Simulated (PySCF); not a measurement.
**Property calculation of AlNH₆**

The run: property calculation of AlNH₆. Method and program: CAM-B3LYP/cc-pVTZ, RKS (PySCF 2.14.0).

The geometry comes from this level: PBE0-D4/def2-TZVP.

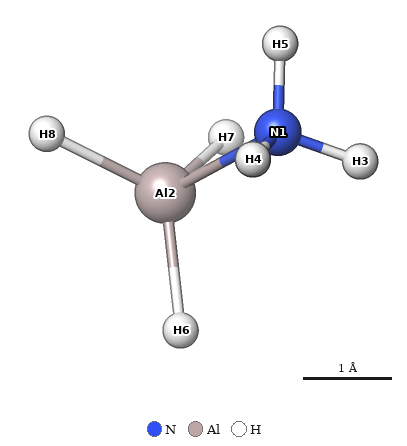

*The input geometry (ball-and-stick view, seen at a tilt; atoms are numbered from 1 in the order of the input). Sticks mark near contacts.*

Bond lengths as drawn: Al–H 1.60 Å, Al–N 2.06 Å and H–N 1.01 Å.

Results in brief

- outcome: converged
- total energy: −300.808038 hartree
- basis functions: 148
- HOMO: −8.84 eV
- LUMO: 0.52 eV
- dipole moment: 5.48 D
- hardware: 1 thread of Arm Neoverse V1, 24 GiB of memory available, shared host
- wall time: 2.5 min
- peak memory: 0.13 GiB

Input (job.py)
```python
# [NH3+][AlH3-]
import numpy
from pyscf import gto, scf, dft, lo

molecule = gto.Mole()
molecule.atom = 'start.xyz'
molecule.verbose = 4
molecule.basis = 'cc-pvtz'
molecule.max_memory = 40
molecule.spin = 0
molecule.build()

ks = dft.RKS(molecule)
ks.xc = 'cam-b3lyp'
ks.conv_tol = 1e-08
ks.max_cycle = 60
ks.grids.level = 4
ks.direct_scf_tol = 1e-08
ks.kernel()

e_tot = ks.e_tot
print(f'total energy: {e_tot:.8f} hartree')
ks.analyze()
quad = ks.quad_moment()
occ = ks.mo_coeff[:, ks.mo_occ > 0]
iaos = lo.vec_lowdin(lo.iao.iao(molecule, occ), ks.get_ovlp())
c = iaos.T @ ks.get_ovlp() @ occ
pop_iao, q_iao = scf.hf.mulliken_pop(lo.iao.reference_mol(molecule), (c * ks.mo_occ[ks.mo_occ > 0]) @ c.T, numpy.eye(c.shape[0]), verbose=0)
print('IAO charges', numpy.round(q_iao, 4))
```

File start.xyz
```
8
AlH6N
N     -0.285300    -0.098100    -0.947700
Al     0.332200     0.091100     1.009300
H      0.208600     0.552800    -1.549700
H     -1.278900     0.088700    -1.035500
H     -0.112600    -1.036000    -1.294800
H     -0.061100     1.625500     1.256600
H      1.886900    -0.253000     0.823700
H     -0.597500    -1.028100     1.682600
```

Run as:
```bash
OMP_NUM_THREADS=1 python job.py
```

Output
```
PySCF version 2.14.0

[INPUT] num. atoms = 8
[INPUT] num. electrons = 26
[INPUT] charge = 0
[INPUT] spin (= nelec alpha-beta = 2S) = 0
[INPUT] symmetry False subgroup None
[INPUT] Mole.unit = angstrom
[INPUT] Symbol           X                Y                Z      unit          X                Y                Z       unit  Magmom
[INPUT]  1 N     -0.285300000000  -0.098100000000  -0.947700000000 AA   -0.539138863338  -0.185382132820  -1.790893448250 Bohr   0.0
[INPUT]  2 Al     0.332200000000   0.091100000000   1.009300000000 AA    0.627767018581   0.172154049948   1.907300577524 Bohr   0.0
[INPUT]  3 H      0.208600000000   0.552800000000  -1.549700000000 AA    0.394196869584   1.044640601660  -2.928508575238 Bohr   0.0
[INPUT]  4 H     -1.278900000000   0.088700000000  -1.035500000000 AA   -2.416770740706   0.167618707249  -1.956811401987 Bohr   0.0
[INPUT]  5 H     -0.112600000000  -1.036000000000  -1.294800000000 AA   -0.212783161626  -1.957756265049  -2.446817386087 Bohr   0.0
[INPUT]  6 H     -0.061100000000   1.625500000000   1.256600000000 AA   -0.115462266211   3.071749815481   2.374629848128 Bohr   0.0
[INPUT]  7 H      1.886900000000  -0.253000000000   0.823700000000 AA    3.565724224442  -0.478100709515   1.556567408804 Bohr   0.0
[INPUT]  8 H     -0.597500000000  -1.028100000000   1.682600000000 AA   -1.129111359428  -1.942827428665   3.179653177193 Bohr   0.0

nuclear repulsion = 62.1065065488676
number of shells = 54
number of NR pGTOs = 197
number of NR cGTOs = 148
basis = cc-pvtz
ecp = {}

******** <class 'pyscf.dft.rks.RKS'> ********
method = RKS
initial guess = minao
damping factor = 0
level_shift factor = 0
DIIS = <class 'pyscf.scf.diis.CDIIS'>
diis_start_cycle = 1
diis_space = 8
diis_damp = 0
SCF conv_tol = 1e-08
SCF conv_tol_grad = None
SCF max_cycles = 60
direct_scf = True
direct_scf_tol = 1e-08
XC library pyscf.dft.libxc version 7.0.0
    S. Lehtola, C. Steigemann, M. J.T. Oliveira, and M. A.L. Marques.,  SoftwareX 7, 1–5 (2018)
XC functionals = cam-b3lyp
    T. Yanai, D. P. Tew, and N. C. Handy.,  Chem. Phys. Lett. 393, 51 (2004)
radial grids:
    Treutler-Ahlrichs [JCP 102, 346 (1995); DOI:10.1063/1.469408] (M4) radial grids

becke partition: Becke, JCP 88, 2547 (1988); DOI:10.1063/1.454033
pruning grids: <function nwchem_prune>
grids dens level: 4
symmetrized grids: False
atomic radii adjust function: <function treutler_atomic_radii_adjust>
small_rho_cutoff = 0
Set gradient conv threshold to 0.0001
Initial guess from minao.
tot grids = 150816
init E= -300.538835050853
  HOMO = -0.331760151937143  LUMO = -0.010831177930692  gap/eV = 8.73292
cycle= 1 E= -300.786517601356  delta_E= -0.248  |g|= 0.259  |ddm|= 1.55
  HOMO = -0.300411663747838  LUMO = 0.0166994795693327  gap/eV = 8.62903
cycle= 2 E= -300.803653217065  delta_E= -0.0171  |g|= 0.153  |ddm|= 0.294
  HOMO = -0.319683259805286  LUMO = 0.0146876030577765  gap/eV = 9.09869
cycle= 3 E= -300.807459698334  delta_E= -0.00381  |g|= 0.0531  |ddm|= 0.0891
  HOMO = -0.325282060129115  LUMO = 0.0192233705949523  gap/eV = 9.37447
cycle= 4 E= -300.80802455593  delta_E= -0.000565  |g|= 0.00727  |ddm|= 0.0273
  HOMO = -0.324881358940157  LUMO = 0.0193102049451745  gap/eV = 9.36593
cycle= 5 E= -300.808037150265  delta_E= -1.26e-05  |g|= 0.000837  |ddm|= 0.00533
  HOMO = -0.324757994097551  LUMO = 0.0192264619065821  gap/eV = 9.36029
cycle= 6 E= -300.808037514027  delta_E= -3.64e-07  |g|= 0.000121  |ddm|= 0.00131
  HOMO = -0.32475762255037  LUMO = 0.0192258832662784  gap/eV = 9.36027
cycle= 7 E= -300.808037583818  delta_E= -6.98e-08  |g|= 3.61e-05  |ddm|= 0.000188
  HOMO = -0.324762954144053  LUMO = 0.0192239184965892  gap/eV = 9.36036
cycle= 8 E= -300.80803742893  delta_E= 1.55e-07  |g|= 7.73e-06  |ddm|= 4.9e-05
  HOMO = -0.324762455131814  LUMO = 0.0192237860305582  gap/eV = 9.36034
cycle= 9 E= -300.808037599825  delta_E= -1.71e-07  |g|= 4.27e-06  |ddm|= 2.67e-05
  HOMO = -0.324762546007011  LUMO = 0.0192237493204903  gap/eV = 9.36034
cycle= 10 E= -300.808037418359  delta_E= 1.81e-07  |g|= 5.5e-06  |ddm|= 1.4e-05
  HOMO = -0.324762526500459  LUMO = 0.0192237330503549  gap/eV = 9.36034
[... cycles 11 to 44 left out ...]
cycle= 45 E= -300.808037933586  delta_E= -5.32e-07  |g|= 9.66e-06  |ddm|= 2.26e-06
  HOMO = -0.324762594907392  LUMO = 0.0192229477189763  gap/eV = 9.36032
cycle= 46 E= -300.808037892796  delta_E= 4.08e-08  |g|= 8.1e-06  |ddm|= 1.27e-05
  HOMO = -0.324762595336809  LUMO = 0.0192229743228207  gap/eV = 9.36032
cycle= 47 E= -300.808038165509  delta_E= -2.73e-07  |g|= 8.85e-06  |ddm|= 7.53e-06
  HOMO = -0.324762597882361  LUMO = 0.0192229398207342  gap/eV = 9.36032
cycle= 48 E= -300.808038082819  delta_E= 8.27e-08  |g|= 9.63e-06  |ddm|= 8.35e-06
  HOMO = -0.324762603066268  LUMO = 0.0192228819614186  gap/eV = 9.36032
cycle= 49 E= -300.80803806232  delta_E= 2.05e-08  |g|= 1.07e-05  |ddm|= 1.08e-05
  HOMO = -0.32476260206571  LUMO = 0.0192229314407442  gap/eV = 9.36032
cycle= 50 E= -300.808038212422  delta_E= -1.5e-07  |g|= 1.19e-05  |ddm|= 1.7e-05
  HOMO = -0.324762620823861  LUMO = 0.019222989333807  gap/eV = 9.36033
cycle= 51 E= -300.808038189446  delta_E= 2.3e-08  |g|= 1.18e-05  |ddm|= 2.16e-05
  HOMO = -0.324762633464022  LUMO = 0.0192229310099012  gap/eV = 9.36032
cycle= 52 E= -300.808038084162  delta_E= 1.05e-07  |g|= 1.12e-05  |ddm|= 2.23e-05
  HOMO = -0.324762645769517  LUMO = 0.0192230047397555  gap/eV = 9.36033
cycle= 53 E= -300.808038053735  delta_E= 3.04e-08  |g|= 1.07e-05  |ddm|= 2.47e-05
  HOMO = -0.324762662271526  LUMO = 0.0192231056580585  gap/eV = 9.36033
cycle= 54 E= -300.808038048805  delta_E= 4.93e-09  |g|= 8.77e-06  |ddm|= 4.6e-05
  HOMO = -0.324762615969116  LUMO = 0.0192230127970578  gap/eV = 9.36033
```

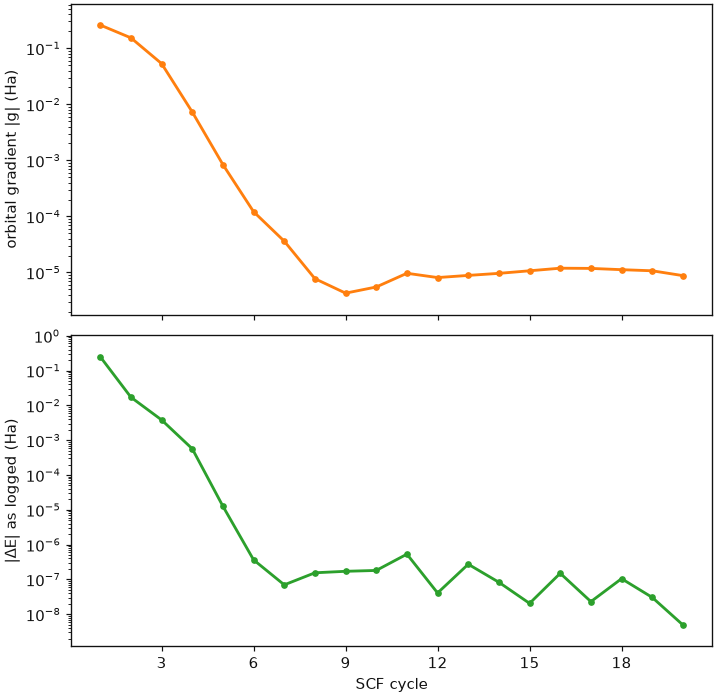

*Convergence of the self-consistent field: orbital gradient |g| and size of the energy change against the SCF cycle.*

All cycles printed in the log are drawn one after another.

```
Extra cycle  E= -300.808038008963  delta_E= 3.98e-08  |g|= 2.75e-06  |ddm|= 5.5e-05
converged SCF energy = -300.808038008963
total energy: -300.80803801 hartree
**** SCF Summaries ****
Total Energy =                        -300.808038008962569
Nuclear Repulsion Energy =              62.106506548867571
One-electron Energy =                 -538.356887491883754
Two-electron Energy =                  175.442342934053613
Two-electron Coulomb Energy =          203.206866880337458
DFT Exchange-Correlation Energy =      -27.764523946283830
HOMO-LUMO gap [eV] =                     9.360325729688782
**** MO energy ****
MO #1   energy= -56.0674801396086  occ= 2
MO #2   energy= -14.4626502772829  occ= 2
MO #3   energy= -4.15572895564263  occ= 2
MO #4   energy= -2.71165029226233  occ= 2
MO #5   energy= -2.70655227421365  occ= 2
MO #6   energy= -2.70655191580278  occ= 2
MO #7   energy= -1.02871347691879  occ= 2
MO #8   energy= -0.622250771618457 occ= 2
MO #9   energy= -0.622221901088889 occ= 2
MO #10  energy= -0.519794125710337 occ= 2
MO #11  energy= -0.401718079744846 occ= 2
MO #12  energy= -0.32477730656457  occ= 2
MO #13  energy= -0.324762615969116 occ= 2
MO #14  energy= 0.0192230127970578 occ= 0
MO #15  energy= 0.0861600377522265 occ= 0
MO #16  energy= 0.086166517842356  occ= 0
MO #17  energy= 0.0884404355641238 occ= 0
MO #18  energy= 0.133322214490185  occ= 0
MO #19  energy= 0.133332836737623  occ= 0
MO #20  energy= 0.171940762301183  occ= 0
MO #21  energy= 0.212895151797534  occ= 0
MO #22  energy= 0.2128992993593    occ= 0
MO #23  energy= 0.213850820296951  occ= 0
MO #24  energy= 0.22106478134053   occ= 0
MO #25  energy= 0.22107001737955   occ= 0
MO #26  energy= 0.258425133318337  occ= 0
MO #27  energy= 0.327798981689963  occ= 0
MO #28  energy= 0.327812482358067  occ= 0
MO #29  energy= 0.393913737707174  occ= 0
MO #30  energy= 0.399221600351124  occ= 0
MO #31  energy= 0.399234207809889  occ= 0
MO #32  energy= 0.444733518236548  occ= 0
MO #33  energy= 0.490217661139566  occ= 0
MO #34  energy= 0.506250845676309  occ= 0
MO #35  energy= 0.506265954039346  occ= 0
MO #36  energy= 0.559579205721819  occ= 0
MO #37  energy= 0.569332962627366  occ= 0
MO #38  energy= 0.569340779823949  occ= 0
MO #39  energy= 0.664152796903164  occ= 0
MO #40  energy= 0.664163994621438  occ= 0
MO #41  energy= 0.687714003955007  occ= 0
MO #42  energy= 0.76176391246063   occ= 0
MO #43  energy= 0.761774155846303  occ= 0
MO #44  energy= 0.838987709028078  occ= 0
MO #45  energy= 0.840503454510893  occ= 0
MO #46  energy= 0.840520688441532  occ= 0
MO #47  energy= 0.859877003564833  occ= 0
MO #48  energy= 0.901632249186937  occ= 0
MO #49  energy= 0.901646240700765  occ= 0
MO #50  energy= 0.916308133155395  occ= 0
MO #51  energy= 0.917126557086084  occ= 0
MO #52  energy= 1.04712888783234   occ= 0
MO #53  energy= 1.09220748777221   occ= 0
MO #54  energy= 1.09223241975656   occ= 0
MO #55  energy= 1.14252529406687   occ= 0
MO #56  energy= 1.14254365640625   occ= 0
MO #57  energy= 1.19020195101228   occ= 0
MO #58  energy= 1.19022479992517   occ= 0
MO #59  energy= 1.23291355481767   occ= 0
MO #60  energy= 1.2329159543583    occ= 0
MO #61  energy= 1.27768413080663   occ= 0
MO #62  energy= 1.31097613614027   occ= 0
MO #63  energy= 1.31958185101922   occ= 0
MO #64  energy= 1.31960465647462   occ= 0
MO #65  energy= 1.40084291839879   occ= 0
MO #66  energy= 1.42990962593973   occ= 0
MO #67  energy= 1.46812733695739   occ= 0
MO #68  energy= 1.55201351160401   occ= 0
MO #69  energy= 1.55203109591354   occ= 0
MO #70  energy= 1.61019570930585   occ= 0
MO #71  energy= 1.61022891549436   occ= 0
MO #72  energy= 1.62931389548028   occ= 0
MO #73  energy= 1.62931547203531   occ= 0
MO #74  energy= 1.73829646396773   occ= 0
MO #75  energy= 2.20067326834017   occ= 0
MO #76  energy= 2.20073025055681   occ= 0
MO #77  energy= 2.24342765350953   occ= 0
MO #78  energy= 2.37150689408038   occ= 0
MO #79  energy= 2.42877721608231   occ= 0
MO #80  energy= 2.4287936063772    occ= 0
MO #81  energy= 2.70570363020811   occ= 0
MO #82  energy= 2.90200737296574   occ= 0
MO #83  energy= 2.90204461263446   occ= 0
MO #84  energy= 3.10007425193335   occ= 0
MO #85  energy= 3.19666862485249   occ= 0
MO #86  energy= 3.21328297505751   occ= 0
MO #87  energy= 3.21329916755055   occ= 0
MO #88  energy= 3.26284098130249   occ= 0
MO #89  energy= 3.26284601016783   occ= 0
MO #90  energy= 3.29642750639305   occ= 0
MO #91  energy= 3.31792367062925   occ= 0
MO #92  energy= 3.34989613672162   occ= 0
MO #93  energy= 3.34989788264193   occ= 0
MO #94  energy= 3.35516725337385   occ= 0
MO #95  energy= 3.3704316495812    occ= 0
MO #96  energy= 3.4402616551733    occ= 0
MO #97  energy= 3.44028562504153   occ= 0
MO #98  energy= 3.47428119505971   occ= 0
MO #99  energy= 3.47430571355502   occ= 0
MO #100 energy= 3.48863791376191   occ= 0
MO #101 energy= 3.48868274568513   occ= 0
MO #102 energy= 3.49068320692088   occ= 0
MO #103 energy= 3.57999567546581   occ= 0
MO #104 energy= 3.58003916464726   occ= 0
MO #105 energy= 3.61582606868741   occ= 0
MO #106 energy= 3.61584454717719   occ= 0
MO #107 energy= 3.64286593293722   occ= 0
MO #108 energy= 3.67518154394315   occ= 0
MO #109 energy= 3.79005976689672   occ= 0
MO #110 energy= 3.79009698014516   occ= 0
MO #111 energy= 3.84149586450479   occ= 0
MO #112 energy= 3.84150837925446   occ= 0
MO #113 energy= 3.84787858035923   occ= 0
MO #114 energy= 3.94626962239611   occ= 0
MO #115 energy= 3.96960315645963   occ= 0
MO #116 energy= 3.96962181527649   occ= 0
MO #117 energy= 4.09899567062303   occ= 0
MO #118 energy= 4.11207664143932   occ= 0
MO #119 energy= 4.11209294631096   occ= 0
MO #120 energy= 4.13087184478097   occ= 0
MO #121 energy= 4.13087816470805   occ= 0
MO #122 energy= 4.18325486795048   occ= 0
MO #123 energy= 4.19834875949301   occ= 0
MO #124 energy= 4.19836246862485   occ= 0
MO #125 energy= 4.30700414621287   occ= 0
MO #126 energy= 4.30710070724091   occ= 0
MO #127 energy= 4.31232987399578   occ= 0
MO #128 energy= 4.32199517457709   occ= 0
MO #129 energy= 4.362383842776     occ= 0
MO #130 energy= 4.62248229607776   occ= 0
MO #131 energy= 4.62396539083958   occ= 0
MO #132 energy= 4.6240374259565    occ= 0
MO #133 energy= 4.75131272694789   occ= 0
MO #134 energy= 4.87688122612526   occ= 0
MO #135 energy= 4.87690234043985   occ= 0
MO #136 energy= 5.22788047599446   occ= 0
MO #137 energy= 5.37339318470386   occ= 0
MO #138 energy= 5.37343449083858   occ= 0
MO #139 energy= 5.60477989500505   occ= 0
MO #140 energy= 5.75564733158096   occ= 0
MO #141 energy= 5.75580623760969   occ= 0
MO #142 energy= 5.9285840360961    occ= 0
MO #143 energy= 5.96708077081264   occ= 0
MO #144 energy= 5.99011798405774   occ= 0
MO #145 energy= 5.99023234313838   occ= 0
MO #146 energy= 6.84705920858689   occ= 0
MO #147 energy= 6.84710670121491   occ= 0
MO #148 energy= 13.684351655623    occ= 0
 ** Mulliken pop on meta-lowdin orthogonal AOs  **
 ** Mulliken pop  **
pop of  0 N 1s            1.99991
pop of  0 N 2s            1.31914
pop of  0 N 3s            0.00154
pop of  0 N 4s            0.00060
pop of  0 N 2px           1.30154
pop of  0 N 2py           1.27451
pop of  0 N 2pz           1.57125
pop of  0 N 3px           0.00130
pop of  0 N 3py           0.00105
pop of  0 N 3pz           0.00384
pop of  0 N 4px           0.00016
pop of  0 N 4py           0.00015
pop of  0 N 4pz           0.00029
pop of  0 N 3dxy          0.00033
pop of  0 N 3dyz          0.00165
pop of  0 N 3dz^2         0.00055
pop of  0 N 3dxz          0.00073
pop of  0 N 3dx2-y2       0.00152
pop of  0 N 4dxy          0.00001
pop of  0 N 4dyz          0.00002
pop of  0 N 4dz^2         0.00003
pop of  0 N 4dxz          0.00001
pop of  0 N 4dx2-y2       0.00003
pop of  0 N 4f-3          0.00028
pop of  0 N 4f-2          0.00008
pop of  0 N 4f-1          0.00007
pop of  0 N 4f+0          0.00031
pop of  0 N 4f+1          0.00024
pop of  0 N 4f+2          0.00010
pop of  0 N 4f+3          0.00041
pop of  1 Al 1s           1.99999
pop of  1 Al 2s           1.99957
pop of  1 Al 3s           0.95897
pop of  1 Al 4s           0.00204
pop of  1 Al 5s           0.00026
pop of  1 Al 2px          1.99986
pop of  1 Al 2py          1.99986
pop of  1 Al 2pz          1.99980
pop of  1 Al 3px          0.70146
pop of  1 Al 3py          0.74101
pop of  1 Al 3pz          0.30651
pop of  1 Al 4px          0.00458
pop of  1 Al 4py          0.00465
pop of  1 Al 4pz          0.00385
pop of  1 Al 5px          0.00009
pop of  1 Al 5py          0.00008
pop of  1 Al 5pz          0.00019
pop of  1 Al 3dxy         0.00695
pop of  1 Al 3dyz         0.00118
pop of  1 Al 3dz^2        0.00646
pop of  1 Al 3dxz         0.00272
pop of  1 Al 3dx2-y2      0.00755
pop of  1 Al 4dxy         0.00012
pop of  1 Al 4dyz         0.00059
pop of  1 Al 4dz^2        0.00040
pop of  1 Al 4dxz         0.00055
pop of  1 Al 4dx2-y2      0.00005
pop of  1 Al 4f-3         0.00019
pop of  1 Al 4f-2         0.00013
pop of  1 Al 4f-1         0.00011
pop of  1 Al 4f+0         0.00025
pop of  1 Al 4f+1         0.00023
pop of  1 Al 4f+2         0.00007
pop of  1 Al 4f+3         0.00027
pop of  2 H 1s            0.72768
pop of  2 H 2s            0.00472
pop of  2 H 3s            0.00420
pop of  2 H 2px           0.00055
pop of  2 H 2py           0.00054
pop of  2 H 2pz           0.00103
pop of  2 H 3px           0.00010
pop of  2 H 3py           0.00013
pop of  2 H 3pz           0.00010
pop of  2 H 3dxy          0.00002
pop of  2 H 3dyz          0.00003
pop of  2 H 3dz^2         0.00002
pop of  2 H 3dxz          0.00003
pop of  2 H 3dx2-y2       0.00001
pop of  3 H 1s            0.72766
pop of  3 H 2s            0.00472
pop of  3 H 3s            0.00421
pop of  3 H 2px           0.00089
pop of  3 H 2py           0.00008
pop of  3 H 2pz           0.00114
pop of  3 H 3px           0.00018
pop of  3 H 3py           0.00010
pop of  3 H 3pz           0.00005
pop of  3 H 3dxy          0.00002
pop of  3 H 3dyz          0.00003
pop of  3 H 3dz^2         0.00001
pop of  3 H 3dxz          0.00003
pop of  3 H 3dx2-y2       0.00003
pop of  4 H 1s            0.72768
pop of  4 H 2s            0.00472
pop of  4 H 3s            0.00420
pop of  4 H 2px           0.00022
pop of  4 H 2py           0.00088
pop of  4 H 2pz           0.00102
pop of  4 H 3px           0.00009
pop of  4 H 3py           0.00017
pop of  4 H 3pz           0.00007
pop of  4 H 3dxy          0.00002
pop of  4 H 3dyz          0.00003
pop of  4 H 3dz^2         0.00002
pop of  4 H 3dxz          0.00002
pop of  4 H 3dx2-y2       0.00002
pop of  5 H 1s            1.17778
pop of  5 H 2s            0.00025
pop of  5 H 3s            0.00106
pop of  5 H 2px           0.00039
pop of  5 H 2py           0.00320
pop of  5 H 2pz           0.00023
pop of  5 H 3px           0.00009
pop of  5 H 3py           0.00003
pop of  5 H 3pz           0.00002
pop of  5 H 3dxy          0.00008
pop of  5 H 3dyz          0.00003
pop of  5 H 3dz^2         0.00006
pop of  5 H 3dxz          0.00000
pop of  5 H 3dx2-y2       0.00020
pop of  6 H 1s            1.17777
pop of  6 H 2s            0.00025
pop of  6 H 3s            0.00106
pop of  6 H 2px           0.00339
pop of  6 H 2py           0.00039
pop of  6 H 2pz           0.00004
pop of  6 H 3px           0.00003
pop of  6 H 3py           0.00010
pop of  6 H 3pz           0.00002
pop of  6 H 3dxy          0.00007
pop of  6 H 3dyz          0.00000
pop of  6 H 3dz^2         0.00007
pop of  6 H 3dxz          0.00001
pop of  6 H 3dx2-y2       0.00022
pop of  7 H 1s            1.17777
pop of  7 H 2s            0.00025
pop of  7 H 3s            0.00106
pop of  7 H 2px           0.00119
pop of  7 H 2py           0.00175
pop of  7 H 2pz           0.00088
pop of  7 H 3px           0.00007
pop of  7 H 3py           0.00006
pop of  7 H 3pz           0.00002
pop of  7 H 3dxy          0.00018
pop of  7 H 3dyz          0.00009
pop of  7 H 3dz^2         0.00001
pop of  7 H 3dxz          0.00006
pop of  7 H 3dx2-y2       0.00003
 ** Mulliken atomic charges  **
charge of    0N =     -0.48168
charge of    1Al =      0.24944
charge of    2H =      0.26084
charge of    3H =      0.26086
charge of    4H =      0.26084
charge of    5H =     -0.18344
charge of    6H =     -0.18343
charge of    7H =     -0.18343
Dipole moment(X, Y, Z, Debye): -1.64076, -0.50297, -5.20189
Traceless quadrupole moment (Debye*A):

IAO charges [-0.6243  0.4586  0.2956  0.2956  0.2956 -0.2404 -0.2404 -0.2403]
```

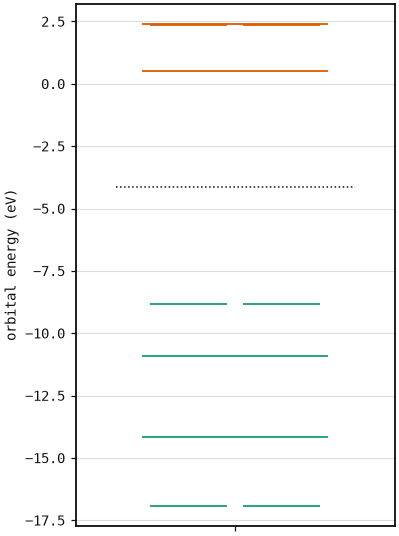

*Orbital energies near the frontier; the dotted line parts filled from empty levels, and levels within 0.02 eV of each other stand side by side.*

Highest filled −8.84 eV, lowest empty 0.52 eV, 9.36 eV apart.
